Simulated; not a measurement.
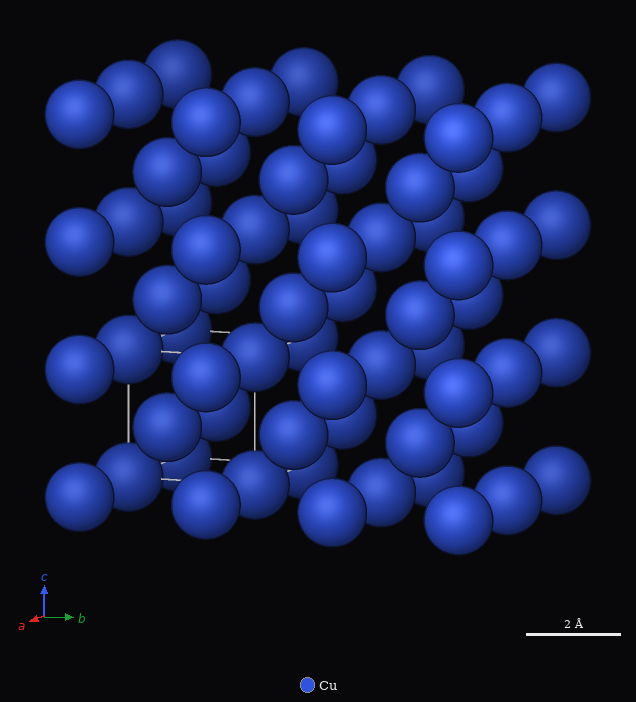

The structure as given in the input (spheres-only view of the cell 2 times as large as that of the calculation, set on its symmetry axes, repeated 2 × 3 × 3, seen slightly off an axis). An atom can appear more than once, as a periodic image.

## Cu: single-point calculation

The run: single-point calculation of Cu (I4/mmm, 1 atom in the cell). Method and program: DFT r2SCAN, scalar-relativistic, plane waves, PAW, no spin polarisation.

The structure derives from a Materials Project entry.

Output:
```
Engine: dft, x86_64-unknown-linux-gnu
Pseudopotentials: kind: paw
Pseudopotential: Cu, paw, valence charge 19, recommended cutoff 500 eV (meta_gga), Cu.paw
Functional definition: r2SCAN
  parameter k0 = 0.174
  parameter k1 = 0.065
  parameter a1 = 4.9479
  exchange = r2scan_x(k0 = k0, k1 = k1, a1 = a1)
  correlation = r2scan_c
Crystal: 1 atoms, lattice volume = 11.458 Å³
Basis set: ecut = 500 eV, 313 PW (Γ), exchange–correlation on 72×72×72 points (64 copies of the dense FFT grid, shifted against one another)
Bands: 14, of which v1, the nominal top of the filled ones, is band 10 counted from 1 (9 counted from 0)
Symmetry: 16 space group operations
Space group: I4/mmm (ITA 139), of the structure as read, at distance tolerance 2.3e-5 Å
k-points: 59 of 512
Non-local potential: Cu, projectors of the file, l = 0: 3, l = 1: 2, l = 2: 3, l = 3: 1
PAW form: soft (Blöchl's): semilocal exchange-correlation on the pseudo side does not see the compensation charge
PAW frozen core: Cu, regenerated for the run's functional (the file was generated under x = pbe(κ = 0.804, μ = 0.2195149727645171), c = pbe(β = 0.06672455060314922))
PAW one-centre angular grid: Cu, 590 points (default); XC on 160 Gauss nodes
Initial density: superposition of atomic densities (neutral atoms: chi_scale 0, normalization atom), corrected by the library's trained network
Initial wavefunctions: pseudopotential atomic-orbital guess
Functional: x = r2scan, c = r2scan; τ floored in thin density (d = 2e-4 eV/Å³)
SCF iter   1: F=—  HF=-6631.183035 eV  |F-HF|=—  |Δ(HF+E_count)|=         —  Δρ=3.89e-2  dr2=9.40e-2  dr2_τ=6.91e-4  ethr=1.77e-3  ⟨swp⟩=5.1  Hψ=4119  notcnv=0
preconditioner: auto → none  [metal: Δε(μ)=0.097 eV  Ē_g=18.579 eV  σ=0.100 eV  W_gap=0.44  n_scr=0 (ndim 8)  ℏωp=36.4 eV  f_vac=0.000  D(μ)=0.69/eV (n_scr^D=12)]
SCF iter   2: F=—  HF=-6631.193381 eV  |F-HF|=—  |Δ(HF+E_count)|=   1.03e-2  Δρ=3.80e-2  dr2=8.97e-2  dr2_τ=1.00e-3  ethr=4.94e-4  ⟨swp⟩=2.4  Hψ=1888  notcnv=0  defer=23
SCF iter   3: F=—  HF=-6631.165637 eV  |F-HF|=—  |Δ(HF+E_count)|=   2.77e-2  Δρ=4.27e-3  dr2=1.12e-3  dr2_τ=1.12e-5  ethr=4.72e-4  ⟨swp⟩=2.1  Hψ=1372  notcnv=0  defer=23
SCF iter   4: F=—  HF=-6631.165633 eV  |F-HF|=—  |Δ(HF+E_count)|=   3.71e-6  Δρ=5.23e-4  dr2=2.46e-5  dr2_τ=5.84e-7  ethr=5.90e-6  ⟨swp⟩=1.7  Hψ=1051  notcnv=0  defer=23
SCF iter   5: F=—  HF=-6631.165641 eV  |F-HF|=—  |Δ(HF+E_count)|=   7.48e-6  Δρ=1.90e-4  dr2=2.13e-6  dr2_τ=6.77e-8  ethr=1.30e-7  ⟨swp⟩=2.1  Hψ=1059  notcnv=0  defer=23
SCF iter   6: F=—  HF=-6631.165645 eV  |F-HF|=—  |Δ(HF+E_count)|=   4.03e-6  Δρ=3.96e-5  dr2=1.16e-7  dr2_τ=1.32e-9  ethr=1.12e-8  ⟨swp⟩=2.0  Hψ=1129  notcnv=0  defer=23
SCF iter   7: F=-6631.165645 eV  HF=-6631.165645 eV  |F-HF|=7.03e-10  |Δ(HF+E_count)|=   1.31e-8  Δρ=3.63e-6  dr2=6.62e-10  dr2_τ=2.77e-11  ethr=5.26e-10  ⟨swp⟩=5.9  Hψ=3604  notcnv=0
SCF 1 converged in 7 iterations: F = -6631.165645 eV  dr2 = 6.62e-10
  greatest PAW one-centre occupation: 1.000 electrons in one spin orbital (limit 2), on the Cu atom at site 0 (counted from 0), in its partial waves of l = 0
```

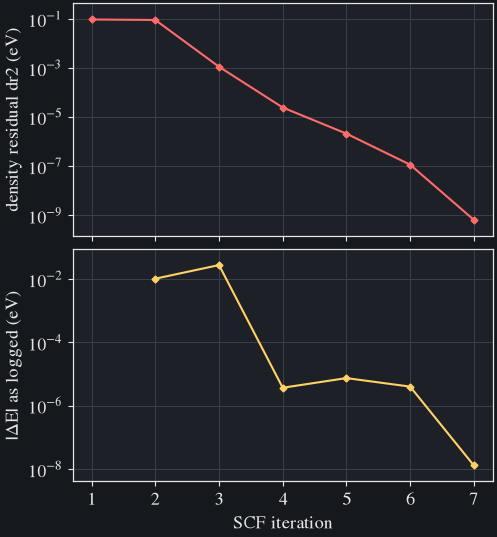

Convergence of the self-consistent field: density residual dr2 and size of the energy change against the SCF iteration. The residual falls at every step.

```
SCF converged after 7 iterations
Free energy (F): -6631.165645 eV
Harris-Foulkes:  -6631.165645 eV  (|F-HF|=7.03e-10)
Internal energy: -6631.161109 eV  (E = F + TS)
E sigma→0 (E₀):  -6631.163377 eV
Entropy (-TS):   -0.004535 eV (-4.535 meV/atom)
Fermi energy:    17.298010 eV
--- Per-component energies (eV) ---
  E_band       = -375.538777
  E_kinetic    = 299.954105
  E_local      = -4004.701914  (includes V_loc(G=0)·N_el)
  E_nonlocal   = 395.550268
  E_hartree    = 1770.389552
  E_xc         = -83.895043
  E_vxc        = -124.805062  (∫ρ·V_xc dr)
  E_paw        = -1678.222473  (= ΣΔE_a)
  E_vpaw       = -491.295773  (= ΣTr[D̂ρ^β])
  E_aug_tail   = 0.000155  (compensation charges beyond the density's cutoff)
  E_vtau       = 8.978168  (kinetic-family band-sum trace: ∫τ·v_τ [+ j·A + Jᵃ·Aᵃ] dr)
  E_ewald      = -3329.934651
  E_core_change = -0.301108  (= ΣΔE_core)
  E_smearing   = -0.004535  (= −TS)
  E_closure    = 0.000000  (closes the sum)
  Σ components = -6631.165645   (vs F -6631.165645, Δ=0.00e0)
--- Forces (eV/Å), atoms counted from 1 ---
  atom   1  Cu     0.00000000     0.00000000     0.00000000
  max |Σ_I F_I| component: 7.40e-32 eV/Å
--- Stress (GPa, compression-positive) ---
        0.274133       0.000000       0.000000
        0.000000       0.274133       0.000000
        0.000000       0.000000       0.910781
  P = ⅓ Tr σ = 0.4863 GPa (4.863 kbar)
--- Band table (eV; the first three rows and the last of 59) ---
  k-point 0: bands = ["-99.3113", "-55.0644", "-55.0644", "-55.0590", "7.2474", "13.7935", "13.9944", "13.9944", "14.8746", "15.0731", "43.0636", "43.0636", "44.3967", "47.0941"]
  k-point 1: bands = ["-99.3088", "-55.0832", "-55.0652", "-55.0638", "7.8620", "13.7949", "13.8926", "14.2254", "14.7731", "15.0627", "37.7336", "42.1348", "43.2145", "44.1615"]
  k-point 2: bands = ["-99.3027", "-55.1287", "-55.0800", "-55.0625", "9.5582", "13.6514", "13.7677", "14.6941", "14.8177", "15.0460", "30.9208", "39.2742", "40.4396", "41.7361"]
  k-point 58: bands = ["-99.2799", "-55.1641", "-55.1641", "-55.1468", "12.1890", "12.2514", "15.5854", "15.5854", "15.6371", "25.3436", "25.3436", "27.2683", "30.9190", "31.6385"]
```

This output came from the following input.

The input:
```yaml
crystal:
  lattice:
    - [-1.44279332, 1.44279332, 1.37608145]
    - [1.44279332, -1.44279332, 1.37608145]
    - [1.44279332, 1.44279332, -1.37608145]
  atoms:
    - { symbol: Cu, position: [0.0, 0.0, 0.0] }
basis:
  ecutwfc: 500
kpoints:
  mp_grid: { grid: [8, 8, 8] }
hamiltonian:
  xc: r2scan
scf:
  occupations: { method: gaussian, width: 0.1 }
output:
  forces: true
  stress: true
  eigenvalues: true
```

Command:
```bash
dft run input.yaml --threads 2 --pin off --max-ram 5120MiB --backend cpu --events-out ev --progress --plain --runs-dir out
```

Results in brief:

| quantity | value |
| --- | --- |
| outcome | converged |
| space group (tolerance 0.01 Å) | I4/mmm (139) |
| electrons treated | 19 |
| free energy | −6631.1656 eV |
| Fermi energy | 17.298 eV |
| gap on the k-point mesh | none (metallic) |
| pressure | 0.49 GPa |
| largest force (length of the vector) | under 0.001 eV/Å |
| hardware | 2 threads of Intel Xeon (Granite Rapids), 16 GiB of memory available, shared host |
| wall time | 0.53 s (CPU time 0.86 s) |
| peak memory | 0.38 GiB |
